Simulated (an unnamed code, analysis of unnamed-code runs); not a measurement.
# A defect in a sheet: V_S (site 1) in monolayer As2S3, part 2 of 2

We look for the structure, spin, formation energy and gap states of neutral V_S (site 1) in monolayer As2S3. Model: a cell of 30 host atoms with 1 S taken out.

unnamed code; plane-wave PAW DFT, PBE; supercells relaxed in a periodic cell with vacuum, the primitive cell and the final single points with the Coulomb interaction cut along the normal.

So far. Step 4 (Band edges against the vacuum level): The band edges were searched for over the zone, on the density of this mesh. The valence top lies 6.01 eV and the conduction bottom 3.71 eV below the vacuum level: a gap of 2.30 eV.

## (5) Relaxing the neutral defect

Level of this step: plane-wave PAW DFT, PBE, fully periodic cell with vacuum; relaxation of a defect in a monolayer at fixed charge, a uniform background where charged (unnamed code).

Atoms start from random displacements, so no symmetry is imposed. The relaxation runs in a plain periodic cell, 17 Å high against 32 Å with the cut-off, with 14 Å between the perfect sheet and its image; that is cheaper, but a defect with a dipole feels the field of its images there. Several total moments are run in turn (0 without spin polarisation, the others held), because an open shell can settle in more than one spin state.

q0.relax/input.yaml reads:

```yaml
crystal:
  lattice:
    - [13.91239139, 0.06381288, 0.0]
    - [-0.05122183, 11.33041268, 0.0]
    - [0.0, 0.0, 17.0]
  atoms:
    - { symbol: As, position: [-0.00028887, -0.00608032, 0.45780332] }
    - { symbol: As, position: [0.1663778, 0.49391968, 0.54219668] }
    - { symbol: As, position: [0.16637383, 0.78620722, 0.54221689] }
    - { symbol: As, position: [-0.00029284, 0.28620722, 0.45778311] }
    - { symbol: S, position: [0.07358181, 0.64007817, 0.48673438] }
    - { symbol: S, position: [0.24024848, 0.14007817, 0.51326562] }
    - { symbol: S, position: [0.2194024, 0.85612526, 0.42415879] }
    - { symbol: S, position: [0.05273573, 0.35612526, 0.57584121] }
    - { symbol: S, position: [0.21939783, 0.42401696, 0.42413072] }
    - { symbol: S, position: [0.05273117, 0.92401696, 0.57586928] }
    - { symbol: As, position: [0.33304447, -0.00608032, 0.45780332] }
    - { symbol: As, position: [0.49971113, 0.49391968, 0.54219668] }
    - { symbol: As, position: [0.49970716, 0.78620722, 0.54221689] }
    - { symbol: As, position: [0.33304049, 0.28620722, 0.45778311] }
    - { symbol: S, position: [0.40691514, 0.64007817, 0.48673438] }
    - { symbol: S, position: [0.57358181, 0.14007817, 0.51326562] }
    - { symbol: S, position: [0.55273573, 0.85612526, 0.42415879] }
    - { symbol: S, position: [0.38606906, 0.35612526, 0.57584121] }
    - { symbol: S, position: [0.3860645, 0.92401696, 0.57586928] }
    - { symbol: As, position: [0.6663778, -0.00608032, 0.45780332] }
    - { symbol: As, position: [0.83304447, 0.49391968, 0.54219668] }
    - { symbol: As, position: [0.83304049, 0.78620722, 0.54221689] }
    - { symbol: As, position: [0.66637383, 0.28620722, 0.45778311] }
    - { symbol: S, position: [0.74024848, 0.64007817, 0.48673438] }
    - { symbol: S, position: [0.90691514, 0.14007817, 0.51326562] }
    - { symbol: S, position: [0.88606906, 0.85612526, 0.42415879] }
    - { symbol: S, position: [0.7194024, 0.35612526, 0.57584121] }
    - { symbol: S, position: [0.8860645, 0.42401696, 0.42413072] }
    - { symbol: S, position: [0.71939783, 0.92401696, 0.57586928] }
basis:
  ecutwfc: 420
  xc_grid: 2
hamiltonian:
  xc: pbe
kpoints:
  mp_grid: { grid: [2, 2, 1] }
scf:
  occupations: { method: fixed }
  max_iter: 100
output:
  forces: true
relax:
  f_tol: 0.03
  max_steps: 80
  random_displacement: { amplitude: 0.08, seed: 5580 }
```

On the command line:

```console
> dft run input.yaml --threads 4 --pin off --max-ram 10362MiB --backend cpu --events-out ev --progress --plain --runs-dir out
```

Numbers of over 12 decimals in the logs are rounded to 6 here.

What it wrote:

```text
[...]
Crystal: 29 atoms, lattice volume = 2679.819 Å³
Basis set: ecut = 420 eV, 52375 PW (Γ), exchange–correlation on 192×160×240 points (8 copies of the dense FFT grid, shifted against one another)
Bands: 170, of which v1, the nominal top of the filled ones, is band 141 counted from 1 (140 counted from 0)
Symmetry: 1 space group operations
k-points: 4
[...]
SCF iter   1: F=—  HF=-73610.368124 eV  |F-HF|=—  |Δ(HF+E_count)|=         —  Δρ=1.55e-3  dr2=1.82e-1  ethr=1.77e-3  ⟨swp⟩=5.0  Hψ=2125  notcnv=0  defer=99
[...]
SCF iter   7: F=-73610.350429 eV  HF=-73610.350429 eV  |F-HF|=1.74e-7  |Δ(HF+E_count)|=   4.07e-5  Δρ=1.62e-5  dr2=1.21e-5  ethr=7.98e-9  ⟨swp⟩=4.2  Hψ=2117  notcnv=0
SCF 1 converged in 7 iterations: F = -73610.350429 eV  dr2 = 1.21e-5
[...]
relax step   1: F+E_penalty+E_count = -73610.35042881 eV  Δ(F+E_penalty+E_count) = +0.000e0 eV  max|allowed force component| = 1.404e0 eV/Å  Δτ_max = 0.0000 Å  (7 SCF iters, dr2 threshold 2.25e-5 eV, accepted)
[...]
relax step   2: F+E_penalty+E_count = -73611.36885419 eV  Δ(F+E_penalty+E_count) = -1.018e0 eV  max|allowed force component| = 6.430e-1 eV/Å  Δτ_max = 0.1947 Å  (7 SCF iters, dr2 threshold 1.00e-4 eV, accepted)
relax step   3: F+E_penalty+E_count = -73611.71332667 eV  Δ(F+E_penalty+E_count) = -3.445e-1 eV  max|allowed force component| = 4.050e-1 eV/Å  Δτ_max = 0.1947 Å  (6 SCF iters, dr2 threshold 2.58e-5 eV, accepted)
relax step   4: F+E_penalty+E_count = -73611.87403810 eV  Δ(F+E_penalty+E_count) = -1.607e-1 eV  max|allowed force component| = 2.826e-1 eV/Å  Δτ_max = 0.1941 Å  (6 SCF iters, dr2 threshold 3.44e-5 eV, accepted)
relax step   5: F+E_penalty+E_count = -73611.97148387 eV  Δ(F+E_penalty+E_count) = -9.745e-2 eV  max|allowed force component| = 4.223e-1 eV/Å  Δτ_max = 0.1707 Å  (6 SCF iters, dr2 threshold 3.17e-5 eV, accepted)
relax step   6: F+E_penalty+E_count = -73612.02916766 eV  Δ(F+E_penalty+E_count) = -5.768e-2 eV  max|allowed force component| = 3.028e-1 eV/Å  Δτ_max = 0.2000 Å  (6 SCF iters, dr2 threshold 8.68e-5 eV, accepted)
relax step   7: F+E_penalty+E_count = -73612.06125216 eV  Δ(F+E_penalty+E_count) = -3.208e-2 eV  max|allowed force component| = 1.030e-1 eV/Å  Δτ_max = 0.0888 Å  (5 SCF iters, dr2 threshold 4.71e-5 eV, accepted)
relax step   8: F+E_penalty+E_count = -73612.07359892 eV  Δ(F+E_penalty+E_count) = -1.235e-2 eV  max|allowed force component| = 1.600e-1 eV/Å  Δτ_max = 0.1465 Å  (8 SCF iters, dr2 threshold 1.23e-6 eV, accepted)
relax step   9: F+E_penalty+E_count = -73612.08374862 eV  Δ(F+E_penalty+E_count) = -1.015e-2 eV  max|allowed force component| = 7.529e-2 eV/Å  Δτ_max = 0.0596 Å  (6 SCF iters, dr2 threshold 2.96e-6 eV, accepted)
relax step  10: F+E_penalty+E_count = -73612.07890656 eV  Δ(F+E_penalty+E_count) = +4.842e-3 eV  max|allowed force component| = 1.436e-1 eV/Å  Δτ_max = 0.0703 Å  (8 SCF iters, dr2 threshold 1.25e-6 eV, rejected (line search))
relax step  11: F+E_penalty+E_count = -73612.08727784 eV  Δ(F+E_penalty+E_count) = -3.529e-3 eV  max|allowed force component| = 3.099e-2 eV/Å  Δτ_max = 0.0352 Å  (8 SCF iters, accepted)
[...]
relax step  12: F+E_penalty+E_count = -73612.08811678 eV  Δ(F+E_penalty+E_count) = -8.389e-4 eV  max|allowed force component| = 1.679e-2 eV/Å  Δτ_max = 0.0221 Å  (7 SCF iters, accepted)
SCF converged after 7 iterations
Free energy (F): -73612.088117 eV
[...]
Internal energy: -73612.088117 eV  (E = F + TS)
E sigma→0 (E₀):  -73612.088117 eV
Fermi energy:    -3.073821 eV
[...]
--- Forces (eV/Å), atoms counted from 1 ---
  atom   1  As    -0.00006002    -0.00166488    -0.00042028
  atom   2  As     0.00361070     0.00200147     0.00241975
  atom   3  As    -0.00014425     0.00098844     0.00270629
  atom   4  As    -0.00044904     0.00422053     0.00289052
  atom   5  S     -0.00135364    -0.00050081    -0.00582860
  atom   6  S     -0.00442756     0.00232360     0.00232471
  atom   7  S      0.00052481     0.00313375    -0.00339012
  atom   8  S     -0.00283469    -0.00322413    -0.00272799
  atom   9  S      0.00254663    -0.00366386    -0.00406447
  atom  10  S      0.00103023     0.00229705    -0.00130696
  atom  11  As     0.00457029    -0.00012776    -0.00237936
  atom  12  As    -0.01521214    -0.00259140    -0.00060077
  atom  13  As    -0.00097285     0.00751404     0.00288626
  atom  14  As    -0.00100112    -0.00059897    -0.00767925
  atom  15  S     -0.00194735    -0.00851909     0.00774127
  atom  16  S     -0.00125313     0.00459812     0.00300633
  atom  17  S      0.00484121    -0.00219452     0.00240285
  atom  18  S      0.00524329     0.01018733     0.00412757
  atom  19  S     -0.00082086    -0.00222231    -0.00016075
  atom  20  As    -0.00245421    -0.00431703    -0.00185906
  atom  21  As    -0.00379537     0.00216979    -0.00182264
  atom  22  As    -0.00102165     0.00132766    -0.00128233
  atom  23  As     0.01679211    -0.00693283    -0.00471145
  atom  24  S      0.00164668    -0.00066863     0.00784333
  atom  25  S      0.00004310    -0.00132812    -0.00064225
  atom  26  S     -0.00100574     0.00003679     0.00404712
  atom  27  S     -0.00572251     0.00503896    -0.00369007
  atom  28  S      0.00266658    -0.00335847    -0.00094882
  atom  29  S      0.00095193    -0.00390879     0.00110362
  max |Σ_I F_I| component: 1.59e-5 eV/Å
--- Relaxed structure (12 steps of the walk, 11 accepted, 0 SCFs on fresh bases) ---
  F+E_penalty+E_count = -73612.08811678 eV   max|allowed force component| = 1.679e-2 eV/Å
  atoms:
    - { symbol: As, position: [-0.007204, -0.004640, 0.451880] }
    - { symbol: As, position: [0.163283, 0.493276, 0.535653] }
    - { symbol: As, position: [0.163194, 0.781805, 0.530933] }
    - { symbol: As, position: [-0.007321, 0.289403, 0.453708] }
    - { symbol: S, position: [0.072817, 0.635288, 0.473199] }
    - { symbol: S, position: [0.248134, 0.128325, 0.515061] }
    - { symbol: S, position: [0.219987, 0.856354, 0.415838] }
    - { symbol: S, position: [0.048684, 0.358035, 0.571188] }
    - { symbol: S, position: [0.223143, 0.410885, 0.423471] }
    - { symbol: S, position: [0.049618, 0.918817, 0.566999] }
    - { symbol: As, position: [0.339456, -0.017762, 0.456924] }
    - { symbol: As, position: [0.508647, 0.474947, 0.563084] }
    - { symbol: As, position: [0.517837, 0.774361, 0.535053] }
    - { symbol: As, position: [0.338960, 0.281232, 0.466652] }
    - { symbol: S, position: [0.457338, 0.609622, 0.470121] }
    - { symbol: S, position: [0.561433, 0.155186, 0.532463] }
    - { symbol: S, position: [0.563746, 0.871172, 0.422971] }
    - { symbol: S, position: [0.377077, 0.361151, 0.586102] }
    - { symbol: S, position: [0.387942, 0.891417, 0.570188] }
    - { symbol: As, position: [0.662803, 0.020977, 0.466971] }
    - { symbol: As, position: [0.834661, 0.500630, 0.542261] }
    - { symbol: As, position: [0.826768, 0.795202, 0.540461] }
    - { symbol: As, position: [0.622875, 0.330752, 0.487075] }
    - { symbol: S, position: [0.734880, 0.643539, 0.488943] }
    - { symbol: S, position: [0.904085, 0.141120, 0.511122] }
    - { symbol: S, position: [0.873127, 0.863370, 0.420619] }
    - { symbol: S, position: [0.728655, 0.363050, 0.588212] }
    - { symbol: S, position: [0.876150, 0.424738, 0.422747] }
    - { symbol: S, position: [0.717031, 0.936074, 0.580246] }
```

Run time: 5.4 min. Hardware: 4 threads of Arm Neoverse V1, shared host; peak memory 7.6 GiB; 21 min of CPU time.

In the next tables energies count from the displaced start, and moves from the positions in the input.

Relaxation path:

| step | energy less that of the first step (eV) | largest force component (eV/Å) |
| --- | --- | --- |
| 1 | 0.0000 | 1.4043 |
| 2 | -1.0184 | 0.6430 |
| 3 | -1.3629 | 0.4050 |
| 4 | -1.5236 | 0.2826 |
| 5 | -1.6211 | 0.4223 |
| 6 | -1.6787 | 0.3028 |
| 7 | -1.7108 | 0.1030 |
| 8 | -1.7232 | 0.1600 |
| 9 | -1.7333 | 0.0753 |
| 10 | -1.7285 | 0.1436 |
| 11 | -1.7368 | 0.0310 |
| 12 | -1.7377 | 0.0168 |

Relaxation step 10 was tried and not accepted.

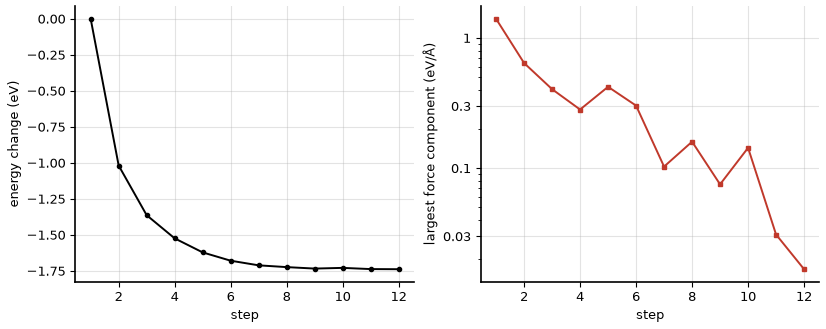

Energy and largest force along the relaxation.

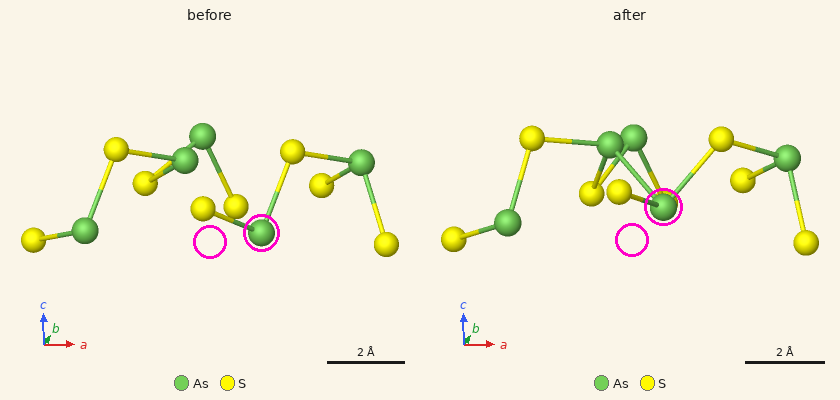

Before and after: the atoms that start within 5 Å of the centre. As23, which moves most, is ringed if it is among them. A ring with no atom in it marks the empty centre.

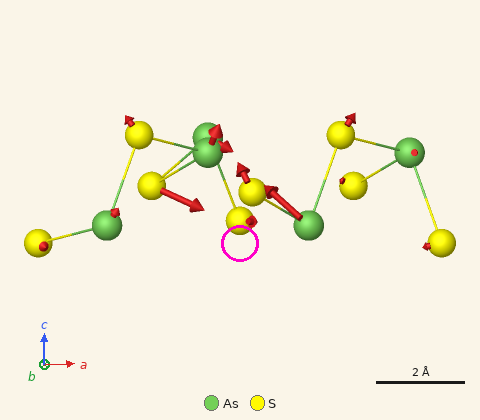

Displacements in the relaxation from the typed sites near the centre, exaggerated, the mean shift taken out; the longest in the cell stands for 0.92 Å. A ring marks the centre wherever it is empty.

The atoms that moved most (Å, from the sites as typed, ahead of the random displacement, the mean shift of all atoms taken out):

| atom | dx | dy | dz | length |
| --- | --- | --- | --- | --- |
| As23 | -0.603 | 0.498 | 0.490 | 0.922 |
| S15 | 0.708 | -0.346 | -0.291 | 0.840 |
| As12 | 0.130 | -0.218 | 0.347 | 0.430 |
| S16 | -0.165 | 0.166 | 0.318 | 0.395 |
| S19 | 0.033 | -0.373 | -0.105 | 0.389 |
| As20 | -0.046 | 0.302 | 0.147 | 0.340 |
| As13 | 0.258 | -0.137 | -0.130 | 0.320 |
| S27 | 0.133 | 0.075 | 0.202 | 0.253 |

Final coordinates:

```xyz
29
Lattice="13.9124 0.0638 0.0000 -0.0512 11.3304 0.0000 0.0000 0.0000 17.0000" Properties=species:S:1:pos:R:3
As   -0.1000   -0.0530    7.6820
As    2.2464    5.5994    9.1061
As    2.2304    8.8686    9.0259
As   -0.1167    3.2786    7.7130
S     0.9805    7.2027    8.0444
S     3.4456    1.4698    8.7560
S     3.0167    9.7169    7.0693
S     0.6590    4.0598    9.7102
S     3.0834    4.6697    7.1990
S     0.6432   10.4137    9.6390
As    4.7235   -0.1796    7.7677
As    7.0522    5.4138    9.5724
As    7.1647    8.8069    9.0959
As    4.7013    3.2081    7.9331
S     6.3314    6.9364    7.9921
S     7.8029    1.7941    9.0519
S     7.7984    9.9067    7.1905
S     5.2275    4.1160    9.9637
S     5.3515   10.1249    9.6932
As    9.2201    0.2800    7.9385
As   11.5865    5.7256    9.2184
As   11.4616    9.0627    9.1878
As    8.6487    3.7873    8.2803
S    10.1910    7.3385    8.3120
S    12.5708    1.6566    8.6891
S    12.1031    9.8381    7.1505
S    10.1187    4.1600    9.9996
S    12.1676    4.8684    7.1867
S     9.9277   10.6519    9.8642
```

Neighbours of the ideal centre at the end:

| atom | distance (Å) |
| --- | --- |
| As23 | 1.793 |
| As12 | 2.508 |
| S15 | 2.607 |
| As14 | 3.462 |
| S16 | 3.562 |
| S24 | 3.718 |
| S18 | 3.750 |
| S27 | 3.775 |

Among the atoms that came to bonding distance: As12–As23 2.62 Å (from 3.60).

All neutral relaxations:

| moment (μB) | filling | outcome | structures computed | largest displacement from the input (Å) | added thickness (Å) | time |
| --- | --- | --- | --- | --- | --- | --- |
| 0 | fixed | converged | 12 | 0.92 | 0.35 | 5.4 min |
| 2 | smeared | converged | 7 | 0.61 | 0.31 | 9 min |

With the common shift of the atoms taken out, the largest displacement is 0.92 Å, and the sheet with its defect is 0.35 Å thicker than the perfect one.

## (6) Energies and states on the vacuum scale

Single points with the cut-off give energies without the images along the normal, and levels against the vacuum; the images in the plane remain.

The cell differs from the one that the last finished run ended in (c 17.000 → 32.000 Å).

q0.point.pbe/input.yaml reads:

```yaml
crystal:
  lattice:
    - [13.91239139, 0.06381288, 0.0]
    - [-0.05122183, 11.33041268, 0.0]
    - [0.0, 0.0, 32.0]
  atoms:
    - { symbol: As, position: [-0.007204, -0.00463972, 0.47443618] }
    - { symbol: As, position: [0.16328312, 0.49327561, 0.51894079] }
[... 9 atom lines left out ...]
    - { symbol: As, position: [0.50864658, 0.47494721, 0.53351362] }
[... 1 atom line left out ...]
    - { symbol: As, position: [0.33895964, 0.28123184, 0.48228401] }
    - { symbol: S, position: [0.45733806, 0.60962172, 0.4841266] }
    - { symbol: S, position: [0.56143285, 0.15518558, 0.51724619] }
[... 6 atom lines left out ...]
    - { symbol: As, position: [0.62287469, 0.33075216, 0.49313365] }
    - { symbol: S, position: [0.73487968, 0.64353902, 0.49412583] }
[... 4 atom lines left out ...]
    - { symbol: S, position: [0.71703145, 0.93607389, 0.54263071] }
  periodic: [true, true, false]
basis:
  ecutwfc: 420
  xc_grid: 2
hamiltonian:
  xc: pbe
kpoints:
  mp_grid: { grid: [2, 2, 1] }
scf:
  occupations: { method: fixed }
  max_iter: 100
output:
  forces: true
  eigenvalues: true
  eigenstates: { localisation: true }
  populations: true
checkpoint:
  write: "../q0.point.pbe.run"
  compress: false
  write_wavefunctions: false
  write_every: 100000
```

What it wrote:

```text
[...]
Crystal: 29 atoms, lattice volume = 5044.365 Å³
Basis set: ecut = 420 eV, 98537 PW (Γ), exchange–correlation on 192×160×432 points (8 copies of the dense FFT grid, shifted against one another)
Bands: 170, of which v1, the nominal top of the filled ones, is band 141 counted from 1 (140 counted from 0)
Symmetry: 1 space group operations
[...]
k-points: 4
[...]
SCF iter   1: F=—  HF=-73612.082914 eV  |F-HF|=—  |Δ(HF+E_count)|=         —  Δρ=9.88e-4  dr2=7.68e-2  ethr=1.77e-3  ⟨swp⟩=6.8  Hψ=2497  notcnv=0  defer=101
[...]
SCF iter  10: F=-73612.087870 eV  HF=-73612.087870 eV  |F-HF|=4.52e-8  |Δ(HF+E_count)|=   1.12e-7  Δρ=6.15e-7  dr2=3.51e-8  ethr=3.55e-11  ⟨swp⟩=17.8  Hψ=3802  notcnv=0
SCF 1 converged in 10 iterations: F = -73612.087870 eV  dr2 = 3.51e-8
[...]
SCF converged after 10 iterations
Free energy (F): -73612.087870 eV
[...]
Internal energy: -73612.087870 eV  (E = F + TS)
E sigma→0 (E₀):  -73612.087870 eV
Fermi energy:    -5.949552 eV
[...]
--- Forces (eV/Å), atoms counted from 1 ---
  atom   1  As     0.00008764    -0.00170435     0.00046705
  atom   2  As     0.00339000     0.00193575     0.00323143
  [... 9 atoms left out ...]
  atom  12  As    -0.01516701    -0.00307360    -0.00007427
  atom  13  As    -0.00123133     0.00750681     0.00353568
  atom  14  As    -0.00055371    -0.00054187    -0.00669887
  atom  15  S     -0.00218206    -0.00839893     0.00722488
  atom  16  S     -0.00106000     0.00438959     0.00265957
  [... 1 atom left out ...]
  atom  18  S      0.00515202     0.00992351     0.00337019
  [... 2 atoms left out ...]
  atom  21  As    -0.00434591     0.00194518    -0.00071377
  [... 1 atom left out ...]
  atom  23  As     0.01699035    -0.00684383    -0.00426313
  atom  24  S      0.00153145    -0.00063703     0.00760386
  [... 2 atoms left out ...]
  atom  27  S     -0.00561272     0.00521087    -0.00427135
  [... 2 atoms left out ...]
  max |Σ_I F_I| component: 4.95e-5 eV/Å
--- Band table (eV) ---
[...]
[... further k-points left out ...]
  ° read free of the cell's end (the report's vacuum.weakly_bound_levels)
--- Löwdin populations: 29 sites ---
  site symbol       q [e]
     0     As     14.5431
     1     As     14.5433
  [... 9 atoms left out ...]
    11     As     14.6839
    12     As     14.5367
    13     As     14.5672
    14      S      6.2170
    15      S      6.1979
  [... 1 atom left out ...]
    17      S      6.1809
  [... 2 atoms left out ...]
    20     As     14.5421
  [... 1 atom left out ...]
    22     As     14.6921
    23      S      6.2213
  [... 2 atoms left out ...]
    26      S      6.1909
  [... 2 atoms left out ...]
  spilling = 0.006278 (of n_electrons = 282.000000)
```

Run time: 2 min. Hardware: 4 threads; peak memory 6.8 GiB; 7.7 min of CPU time.

With the cut-off the largest force on the relaxed structure is 0.019 eV/Å, so the structure stays at rest.

From eigenstates.tsv, first k-point; energies on the run's zero. The participation number counts the atoms that a state is spread over, of 29; bands count from 0.

| spin | band | energy (eV) | occupation | participation | largest share on | share |
| --- | --- | --- | --- | --- | --- | --- |
| both | 135 | -6.363 | 2.00 | 13.0 | S6 | 0.15 |
| both | 136 | -6.292 | 2.00 | 12.8 | S5 | 0.19 |
| both | 137 | -6.271 | 2.00 | 12.1 | S18 | 0.16 |
| both | 138 | -6.125 | 2.00 | 16.0 | S6 | 0.14 |
| both | 139 | -6.088 | 2.00 | 17.7 | S28 | 0.12 |
| both | 140 | -5.954 | 2.00 | 11.4 | S27 | 0.15 |
| both | 141 | -3.857 | 0.00 | 16.3 | As12 | 0.11 |
| both | 142 | -3.584 | 0.00 | 21.1 | As21 | 0.09 |
| both | 143 | -3.409 | 0.00 | 14.4 | As1 | 0.13 |
| both | 144 | -3.388 | 0.00 | 23.6 | As13 | 0.07 |
| both | 145 | -3.311 | 0.00 | 15.1 | As14 | 0.11 |

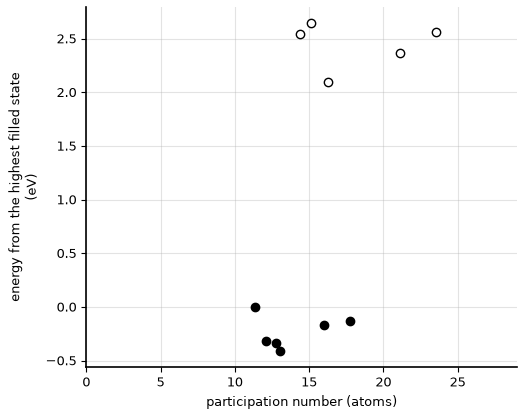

States next to the filling edge at the first k-point: energy against spread. Filled marks are occupied, open marks empty.

Under PBE at the first k-point of a 2×2×1 Γ-centred mesh, the highest filled state is spread over 11 of 29 atoms, and the lowest empty one, 2.10 eV above it, is spread over 16 of 29 atoms.

Löwdin populations of the atoms near the centre, and their excess over far atoms of the same element, which can also hold differences between inequivalent host sites (the log counts sites from 0):

| atom | distance from the centre (Å) | electrons | excess |
| --- | --- | --- | --- |
| As23 | 1.79 | 14.692 | 0.150 |
| As12 | 2.51 | 14.684 | 0.142 |
| S15 | 2.61 | 6.217 | 0.016 |
| As14 | 3.46 | 14.567 | 0.026 |
| S16 | 3.56 | 6.198 | -0.003 |
| S24 | 3.72 | 6.221 | 0.021 |
| S18 | 3.75 | 6.181 | -0.020 |
| S27 | 3.77 | 6.191 | -0.010 |

Formation energy from total energies, with S (S12 rings, Pnnm; not the stable S8 form) as references:

| total moment (μB) | formation energy (eV) |
| --- | --- |
| 0 | 0.62 |
| 2 | 1.78 |

At the limits that the elements set: 0.38 eV (As-rich) and 0.62 eV (S-rich); other compounds of these elements are not counted.

## (7) What came out

* valence top of the perfect sheet below vacuum: 6.01 eV
* gap of the perfect sheet (PBE): 2.30 eV
* largest displacement, common shift taken out: 0.92 Å
* atoms nearest to the centre: As 1.79, As 2.51, S 2.61, As 3.46, S 3.56, S 3.72, S 3.75, S 3.77 Å
* formation energy, elements as references (PBE): 0.62 eV
* moment of the lowest state among those obtained: 0 μB
* levels over 0.1 eV inside the gap, on about a quarter of the atoms or fewer: 0
* further levels over 0.1 eV inside the gap, spread wider: 1

What this shows: Under PBE the neutral defect costs 0.62 eV against the perfect sheet and the elements' reference phases, lowest with the moment held at 0 μB; the state with 2 μB lies 1.16 eV higher. The two ended in unlike structures (atoms up to 1.1 Å apart), and neither moment was tried on the other's structure, so this difference is not that of the spin alone. At the first k-point no level inside the gap and clear of its edges is confined to about a quarter of the atoms or fewer. 1 more level lies inside the gap, spread over more atoms. Keep in mind: the images lie 11.3 Å apart in the plane; semilocal functionals make the gap too small and spread bound carriers; Kohn–Sham levels are not transition levels, and excitons, strong in sheets, are left out; a free-standing sheet, no substrate.

[Logs are printed without paths, hosts, clocks, repeated set-up lines and the standing remarks that a program may print on its own settings, such as how far it seeks lower states.]

[Hosts, paths, dates, database ids (printed as entryN), source tags and the programs' standing remarks are cut or masked in the printed files.]

[Maps of the electrostatic potential energy from the unnamed code leave out the sawtooth potential of an applied field or a dipole correction, so their vacuum need not be flat.]
